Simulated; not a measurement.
# How the lattice of SrO takes up heat

SrO in the cubic space group Fm3̄m; a = 5.064 Å. The phonons behind the curve were computed with LDA by linear response on a 4 × 4 × 4 mesh of wavevectors (a plane-wave cutoff of 420 eV and 8 × 8 × 8 k-points), at the computed lattice constants.

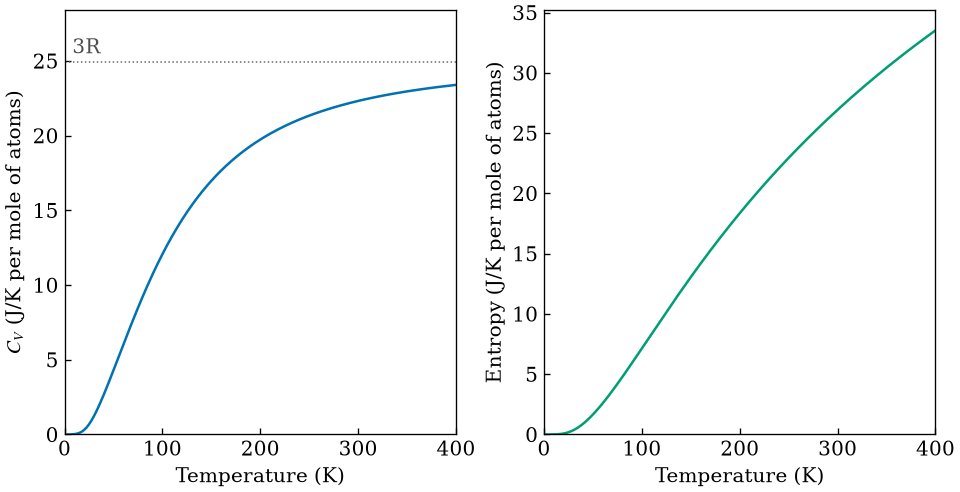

At 300 K the heat capacity is 22.3 J/K per mole of atoms, 90 % of the classical 3R = 24.9. It passes half of the classical value at 103 K. The highest phonon frequency is 472 cm⁻¹, which corresponds to 680 K: far below that temperature the stiffest modes are hardly excited. The vibrational entropy at 300 K is 26.9 J/K per mole of atoms. The calculation is harmonic and at constant volume, so a measured heat capacity at constant pressure lies somewhat higher at high temperature.

Measured cost: 41 s on 4 threads of Arm Neoverse V1, shared host (DFPT phonons, LDA, SrO, 2 atoms, k-mesh 8×8×8, cutoff 420 eV, q-mesh 4×4×4).
